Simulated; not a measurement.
# Geometry relaxation, with input and output: CH₃F₂Si (charge +1)

- system: CH₃F₂Si, charge +1
- method: RKS PBE-D4/def2-SVP

Figures and captions count atoms from 1; the log counts them from 0 in places.

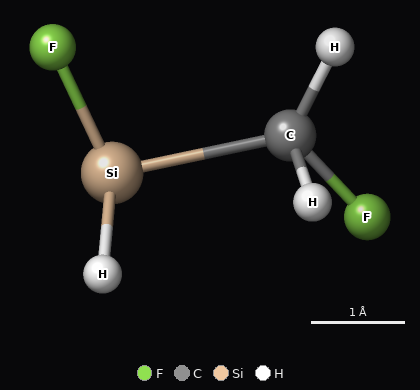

Figure 1. The structure as given in the input (ball-and-stick view, seen on its broad side). Bond lengths as drawn: C–F 1.25 Å, C–H 1.06 to 1.10 Å, C–Si 1.96 Å, F–Si 1.57 Å and H–Si 1.48 Å.

The input:
```yaml
crystal:
  periodic: [false, false, false]
  atoms:
    - {symbol: F, position_ang: [-0.842710, -1.770062, 0.433808]}
    - {symbol: C, position_ang: [0.141109, -1.050018, 0.162925]}
    - {symbol: F, position_ang: [1.360499, 1.357956, -0.430207]}
    - {symbol: Si, position_ang: [-0.100292, 0.873639, -0.137350]}
    - {symbol: H, position_ang: [1.080486, -1.624745, 0.123271]}
    - {symbol: H, position_ang: [-0.644123, 1.323547, 1.158960]}
    - {symbol: H, position_ang: [-0.202682, -1.036857, 1.165538]}
basis:
  gaussian: {orbitals: def2-SVP}
total_charge: 1
hamiltonian: {xc: pbe, dispersion: d4}
relax: {f_tol: 0.03, max_steps: 250}
```

Machine: 2 threads of Intel Xeon, 11 GiB of memory available, shared host.

Command:
```bash
dft run in.yaml --threads 2 --pin off --events-out ev --progress --plain --max-ram 4352MiB
```

What the program printed:
```
Functional definition: PBE
  name "PBE"
  cite "Perdew, Burke & Ernzerhof, Phys. Rev. Lett. 77, 3865 (1996) doi:10.1103/PhysRevLett.77.3865"
  parent pbe
  parameter kappa = 0.804
  parameter beta = 0.06672455060314922
  exchange = pbe_x(kappa = kappa, mu = beta*pi^2/3)
  correlation = pbe_c(beta = beta)
824 factors; their error is unknown
mean field evaluation 1: about -14349.3749 eV, gradient 9.0e1 eV
mean field evaluation 2: about -14252.0551 eV, gradient 2.2e2 eV
mean field evaluation 4: about -14360.6872 eV, gradient 5.2e1 eV
mean field evaluation 8: about -14366.5920 eV, gradient 1.3e0 eV
mean field evaluation 16: about -14366.5379 eV, gradient 8.8e-4 eV
mean field -14366.53791508 eV, -527.9605303901 hartree, gradient 1.8e-5 eV, S^2 0.000000; 0 other end points of the search recorded, 0 dependent functions left out
the calculation of the forces begins
reference -14366.53794200 eV, -527.9605313794 hartree; 20, 20 occupied and 55, 55 virtual orbitals, 824 factors
relax step   1: F+E_penalty+E_count = -14366.63019252 eV  Δ(F+E_penalty+E_count) = +0.000e0 eV  max|allowed force component| = 9.679e0 eV/Å  Δτ_max = 0.0000 Å  (29 SCF iters, accepted)
these checks for a lower state are left out or cut short: starts, cluster_reference, orbital_swaps, neighbouring_geometries, increment
824 factors; their error is unknown
mean field -14368.56468817 eV, -528.0350129272 hartree, gradient 2.1e-5 eV, S^2 0.000000; 0 other end points of the search recorded, 0 dependent functions left out
[... from here on the field's lines of each further geometry are left out, up to the last ...]
relax step   2: F+E_penalty+E_count = -14368.65538377 eV  Δ(F+E_penalty+E_count) = -2.025e0 eV  max|allowed force component| = 3.806e0 eV/Å  Δτ_max = 0.1982 Å  (36 SCF iters, accepted)
relax step   3: F+E_penalty+E_count = -14370.02180397 eV  Δ(F+E_penalty+E_count) = -1.366e0 eV  max|allowed force component| = 1.988e0 eV/Å  Δτ_max = 0.1946 Å  (35 SCF iters, accepted)
relax step   4: F+E_penalty+E_count = -14370.52043160 eV  Δ(F+E_penalty+E_count) = -4.986e-1 eV  max|allowed force component| = 1.785e0 eV/Å  Δτ_max = 0.1948 Å  (35 SCF iters, accepted)
relax step   5: F+E_penalty+E_count = -14370.69139557 eV  Δ(F+E_penalty+E_count) = -1.710e-1 eV  max|allowed force component| = 1.080e0 eV/Å  Δτ_max = 0.2000 Å  (29 SCF iters, accepted)
relax step   6: F+E_penalty+E_count = -14370.78499543 eV  Δ(F+E_penalty+E_count) = -9.360e-2 eV  max|allowed force component| = 7.388e-1 eV/Å  Δτ_max = 0.1946 Å  (33 SCF iters, accepted)
relax step   7: F+E_penalty+E_count = -14370.87729183 eV  Δ(F+E_penalty+E_count) = -9.230e-2 eV  max|allowed force component| = 4.111e-1 eV/Å  Δτ_max = 0.1981 Å  (33 SCF iters, accepted)
relax step   8: F+E_penalty+E_count = -14370.90942201 eV  Δ(F+E_penalty+E_count) = -3.213e-2 eV  max|allowed force component| = 2.264e-1 eV/Å  Δτ_max = 0.1991 Å  (33 SCF iters, accepted)
relax step   9: F+E_penalty+E_count = -14370.91468256 eV  Δ(F+E_penalty+E_count) = -5.261e-3 eV  max|allowed force component| = 7.234e-2 eV/Å  Δτ_max = 0.0740 Å  (28 SCF iters, accepted)
relax step  10: F+E_penalty+E_count = -14370.91586149 eV  Δ(F+E_penalty+E_count) = -1.179e-3 eV  max|allowed force component| = 1.858e-2 eV/Å  Δτ_max = 0.0366 Å  (28 SCF iters, accepted)
relax step  11: F+E_penalty+E_count = -14370.91599319 eV  Δ(F+E_penalty+E_count) = -1.317e-4 eV  max|allowed force component| = 3.961e-2 eV/Å  Δτ_max = 0.0360 Å  (27 SCF iters, accepted)
relax step  12: F+E_penalty+E_count = -14370.91592173 eV  Δ(F+E_penalty+E_count) = +7.146e-5 eV  max|allowed force component| = 3.003e-2 eV/Å  Δτ_max = 0.0067 Å  (29 SCF iters, rejected (line search))
the calculation of the forces begins
reference -14370.82544362 eV, -528.1180941578 hartree; 20, 20 occupied and 55, 55 virtual orbitals, 824 factors
relax step  13: F+E_penalty+E_count = -14370.91610875 eV  Δ(F+E_penalty+E_count) = -1.156e-4 eV  max|allowed force component| = 1.280e-3 eV/Å  Δτ_max = 0.0029 Å  (22 SCF iters, accepted)
```

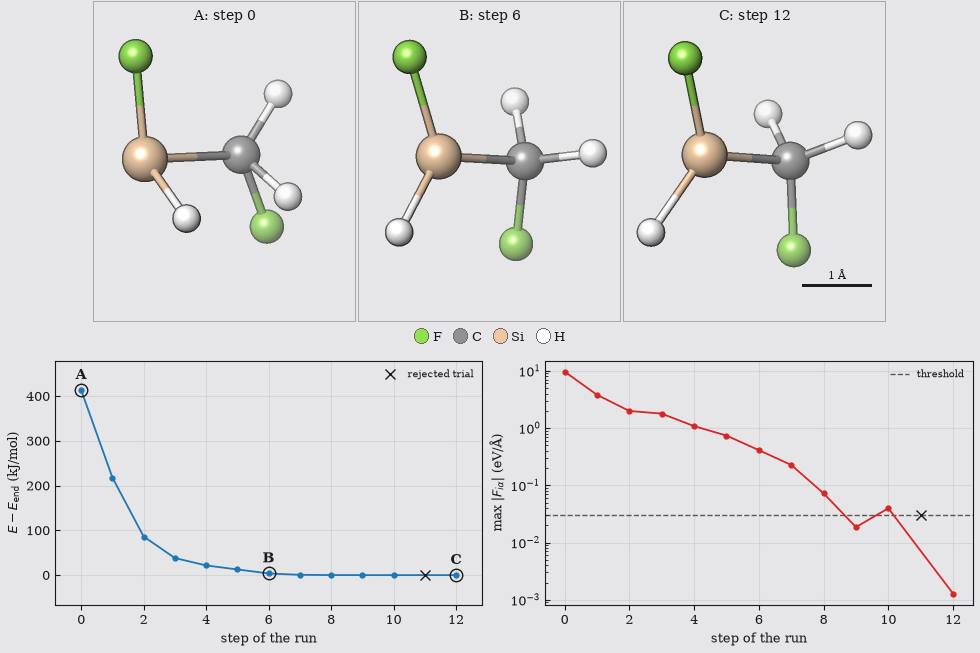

Figure 2. Frames of the relaxation (ball-and-stick view, seen at a tilt) above the curves, on which the letters mark them (the first geometry is step 0 here and step 1 in the log).

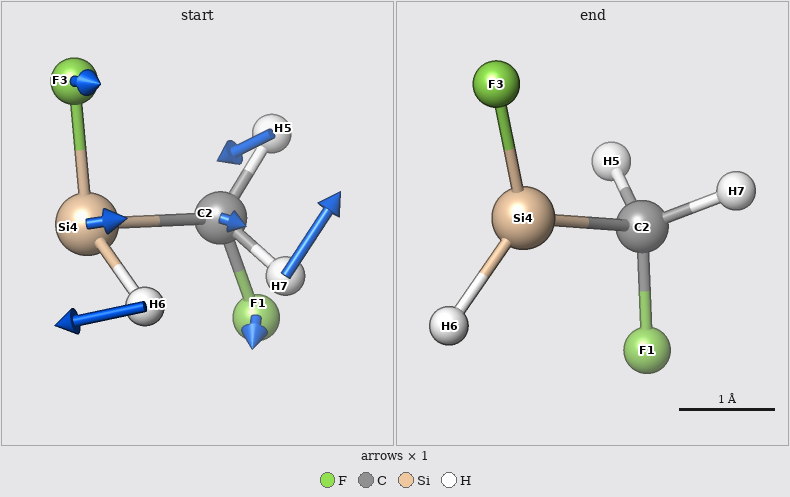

Figure 3. Before (left) and after (right) the relaxation, at one scale (ball-and-stick view, seen at a tilt). The blue arrows give the displacements, at true length. The atom that moves furthest after the best rigid fit is H7 (1.07 Å). Largest moves by element: H 1.07 Å, F 0.47 Å, Si 0.45 Å, C 0.30 Å. Among the contacts that change: F1–C2 1.249 → 1.363 Å, C2–Si4 1.962 → 1.883 Å, C2–H7 1.060 → 1.120 Å, F3–Si4 1.567 → 1.593 Å. Among the angles that change: F1–C2–H7 63.0° → 112.5°, C2–Si4–H6 102.1° → 126.7°, Si4–C2–H5 127.6° → 109.1°. The energy falls by 413.5 kJ/mol in 12 geometry steps. Largest force component: 9.7 eV/Å at the start, 0.0013 eV/Å at the end. The line search rejected the trial step at point 11 (counted from 0) and went back. (Atoms are counted from 1 in the order of the input.)

```
824 factors; their error is unknown
mean field -14370.82541660 eV, -528.1180931646 hartree, gradient 1.7e-5 eV, S^2 0.000000; 1 other end points of the search recorded, 0 dependent functions left out
the calculation of the forces begins
reference -14370.82544362 eV, -528.1180941578 hartree; 20, 20 occupied and 55, 55 virtual orbitals, 824 factors
Total energy: -14370.91613578 eV, -528.1214270329 hartree
Atom 0 at    -1.154793    -1.574217     0.551437 Å, force     0.000259    -0.000827     0.000049 eV/Å
Atom 1 at     0.137015    -1.152240     0.452754 Å, force     0.001280    -0.000208    -0.000042 eV/Å
Atom 2 at     1.455533     1.513021     0.099152 Å, force     0.000250     0.000214    -0.000125 eV/Å
Atom 3 at     0.083021     0.718045     0.241915 Å, force     0.000522    -0.000326     0.000066 eV/Å
Atom 4 at     0.669237    -1.604216    -0.422878 Å, force    -0.000971     0.000503     0.000214 eV/Å
Atom 5 at    -1.137090     1.573991     0.190992 Å, force    -0.000160     0.000103     0.000075 eV/Å
Atom 6 at     0.739365    -1.400925     1.363573 Å, force    -0.001180     0.000540    -0.000237 eV/Å
Dipole moment:     0.031218     0.237352    -0.028823 e Å
```

Trajectory as extended XYZ (Å, eV, eV/Å), 13 frames, from step=1 to step=13:
```
7
Properties=species:S:1:pos:R:3:forces:R:3 step=1 energy=-14366.63019
F    -0.8427   -1.7701    0.4338   -9.6794  -8.7655  -2.5740
C     0.1411   -1.0500    0.1629    5.8571   5.2186  -2.4418
F     1.3605    1.3580   -0.4302    1.2938   0.9771  -0.4899
Si   -0.1003    0.8736   -0.1373    0.0473  -2.9336   0.9219
H     1.0805   -1.6247    0.1233    0.4399   0.1012  -1.1524
H    -0.6441    1.3235    1.1590   -0.6481   0.7727   0.0632
H    -0.2027   -1.0369    1.1655    2.6895   4.6294   5.6730
7
Properties=species:S:1:pos:R:3:forces:R:3 step=2 energy=-14368.65538
F    -0.9040   -1.8710    0.4172   -3.8058  -3.4030  -2.6554
C     0.1507   -1.0739    0.2000    1.1715   0.8462   0.2559
F     1.3913    1.4267   -0.4278    0.0960   0.2722  -0.1878
Si   -0.0217    0.7954   -0.0546    0.1667  -1.0356   1.1828
H     1.0836   -1.6573   -0.0200   -0.2373   0.5127  -0.3691
H    -0.7406    1.4873    1.1027   -0.0703   0.0701  -0.7698
H    -0.1671   -1.0338    1.2593    2.6792   2.7375   2.5434
7
Properties=species:S:1:pos:R:3:forces:R:3 step=3 energy=-14370.02180
F    -1.0003   -1.9225    0.2790    0.4735   0.4612  -1.4875
C     0.1407   -1.0963    0.2666   -1.8419  -1.9877   0.8676
F     1.3827    1.4401   -0.4449   -0.5344  -0.1990   0.0937
Si    0.0254    0.7258    0.0409    0.3575   0.6891   0.4948
H     1.0626   -1.6383   -0.0788   -0.2844   0.3504   0.1738
H    -0.7917    1.5407    1.0325    0.0630  -0.1082  -0.6292
H    -0.0272   -0.9760    1.3816    1.7666   0.7943   0.4868
7
Properties=species:S:1:pos:R:3:forces:R:3 step=4 energy=-14370.52043
F    -1.0551   -1.9116    0.1359    1.6203   1.3450   0.0073
C     0.1092   -1.1352    0.3272   -1.7847  -1.4571   0.3253
F     1.3588    1.4321   -0.4534   -0.4836  -0.2362   0.1769
Si    0.0389    0.7040    0.1053    0.2858   0.5478   0.0109
H     1.0256   -1.6344   -0.0779   -0.1932   0.1558   0.1964
H    -0.8306    1.5754    0.9701    0.0162  -0.0332  -0.3514
H     0.1455   -0.9568    1.4697    0.5392  -0.3221  -0.3655
7
Properties=species:S:1:pos:R:3:forces:R:3 step=5 energy=-14370.69140
F    -1.0721   -1.8563    0.1582    1.0561   0.8107   0.0528
C     0.1023   -1.1438    0.3555   -1.0375  -1.0795   0.6232
F     1.3568    1.4197   -0.3749   -0.3784  -0.2429   0.0490
Si    0.0121    0.7001    0.1266    0.4897   0.5987   0.2031
H     0.9907   -1.6173   -0.1255   -0.1118   0.0725  -0.0369
H    -0.8870    1.6636    0.8385   -0.1351  -0.1159  -0.2521
H     0.2894   -1.0927    1.4987    0.1170  -0.0436  -0.6391
7
Properties=species:S:1:pos:R:3:forces:R:3 step=6 energy=-14370.78499
F    -1.0872   -1.7789    0.1849    0.2919   0.3474   0.0644
C     0.1088   -1.1629    0.3937   -0.0246  -0.3242   0.7388
F     1.3668    1.4123   -0.3520   -0.2122  -0.1420   0.2484
Si    0.0600    0.7072    0.2507   -0.2583   0.6818  -0.4436
H     0.9470   -1.6140   -0.1983   -0.1418   0.1581   0.0845
H    -1.0001    1.7157    0.6889    0.3743  -0.4554  -0.1200
H     0.3970   -1.2060    1.5090   -0.0293  -0.2657  -0.5726
7
Properties=species:S:1:pos:R:3:forces:R:3 step=7 energy=-14370.87729
F    -1.1256   -1.6436    0.3070   -0.2035  -0.1934   0.0215
C     0.1351   -1.1632    0.4421    0.0841   0.2016  -0.4111
F     1.4036    1.4373   -0.1948   -0.0238   0.0506  -0.0197
Si    0.0500    0.7080    0.2245    0.2163   0.1211   0.1098
H     0.8669   -1.6066   -0.2884   -0.1814   0.0656   0.1767
H    -1.0710    1.6531    0.5149   -0.0354  -0.0948  -0.0977
H     0.5332   -1.3114    1.4718    0.1437  -0.1506   0.2205
7
Properties=species:S:1:pos:R:3:forces:R:3 step=8 energy=-14370.90942
F    -1.1458   -1.6107    0.4419   -0.0216   0.0336  -0.0063
C     0.1360   -1.1497    0.4479   -0.0572  -0.0651   0.0669
F     1.4389    1.4767   -0.0393    0.2264   0.1551  -0.0276
Si    0.0737    0.7229    0.2493   -0.1933  -0.1597   0.0029
H     0.7572   -1.6022   -0.3652    0.0038   0.0508  -0.0191
H    -1.1209    1.6142    0.3260    0.0042  -0.0288  -0.0054
H     0.6533   -1.3777    1.4163    0.0376   0.0141  -0.0114
7
Properties=species:S:1:pos:R:3:forces:R:3 step=9 energy=-14370.91468
F    -1.1568   -1.5874    0.4958    0.0497   0.0037   0.0101
C     0.1344   -1.1533    0.4538   -0.0010   0.0143  -0.0188
F     1.4515    1.4986    0.0293    0.0112  -0.0009   0.0021
Si    0.0817    0.7153    0.2433   -0.0626   0.0723   0.0183
H     0.7138   -1.5963   -0.3953   -0.0198  -0.0321  -0.0035
H    -1.1318    1.5867    0.2582    0.0353  -0.0331  -0.0143
H     0.6995   -1.3901    1.3917   -0.0129  -0.0243   0.0061
7
Properties=species:S:1:pos:R:3:forces:R:3 step=10 energy=-14370.91586
F    -1.1551   -1.5792    0.5246   -0.0067  -0.0047   0.0037
C     0.1364   -1.1518    0.4531    0.0059   0.0021  -0.0008
F     1.4541    1.5064    0.0650   -0.0058   0.0017   0.0041
Si    0.0817    0.7182    0.2438    0.0186  -0.0021  -0.0013
H     0.6905   -1.6016   -0.4095   -0.0040  -0.0022  -0.0072
H    -1.1352    1.5789    0.2228   -0.0095   0.0067  -0.0039
H     0.7198   -1.3974    1.3770    0.0015  -0.0017   0.0054
7
Properties=species:S:1:pos:R:3:forces:R:3 step=11 energy=-14370.91599
F    -1.1555   -1.5727    0.5520    0.0212   0.0081  -0.0011
C     0.1372   -1.1517    0.4529    0.0143  -0.0298   0.0046
F     1.4571    1.5136    0.1001   -0.0232  -0.0097   0.0004
Si    0.0839    0.7184    0.2412   -0.0175   0.0283   0.0042
H     0.6690   -1.6051   -0.4234   -0.0139   0.0113   0.0170
H    -1.1399    1.5734    0.1904    0.0396  -0.0210  -0.0007
H     0.7405   -1.4024    1.3638   -0.0206   0.0129  -0.0243
7
Properties=species:S:1:pos:R:3:forces:R:3 step=12 energy=-14370.91592 accepted=F
F    -1.1549   -1.5738    0.5504   -0.0214  -0.0139   0.0025
C     0.1369   -1.1540    0.4528    0.0240   0.0151   0.0099
F     1.4520    1.5165    0.0969    0.0300  -0.0054   0.0051
Si    0.0838    0.7161    0.2449   -0.0192   0.0291  -0.0267
H     0.6695   -1.6050   -0.4230    0.0013  -0.0019  -0.0001
H    -1.1336    1.5752    0.1906   -0.0147  -0.0096   0.0088
H     0.7385   -1.4016    1.3643    0.0000  -0.0134   0.0006
7
Properties=species:S:1:pos:R:3:forces:R:3 step=13 energy=-14370.91611
F    -1.1548   -1.5742    0.5514    0.0003  -0.0008   0.0000
C     0.1370   -1.1522    0.4528    0.0013  -0.0002   0.0000
F     1.4555    1.5130    0.0992    0.0003   0.0002  -0.0001
Si    0.0830    0.7180    0.2419    0.0005  -0.0003   0.0001
H     0.6692   -1.6042   -0.4229   -0.0010   0.0005   0.0002
H    -1.1371    1.5740    0.1910   -0.0002   0.0001   0.0001
H     0.7394   -1.4009    1.3636   -0.0012   0.0005  -0.0002
```

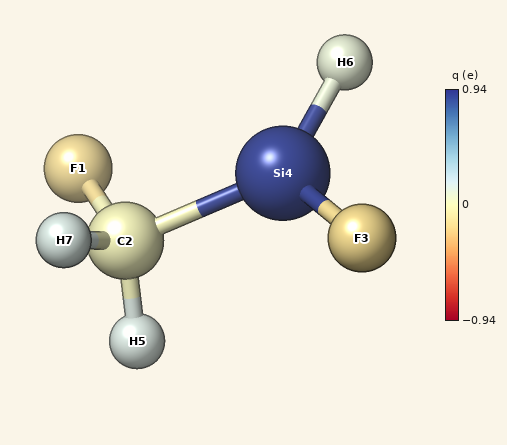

Figure 4. Mulliken charges, as the colour of each atom (ball-and-stick view, seen at a tilt; atoms are numbered from 1 in the order of the input). By element: F −0.16, C +0.01, Si +0.89 and H +0.10 to +0.16 e.

Results in brief:

```csv
quantity,value
outcome,converged
total energy,−14370.9161 eV
mean-field energy,−14370.8254 eV
dispersion energy,−0.0907 eV
SCF solution under orbital rotations,stable
largest force (length of the vector) at the end,0.001 eV/Å
wall time,13 s (CPU time 23 s)
peak memory,0.17 GiB
```
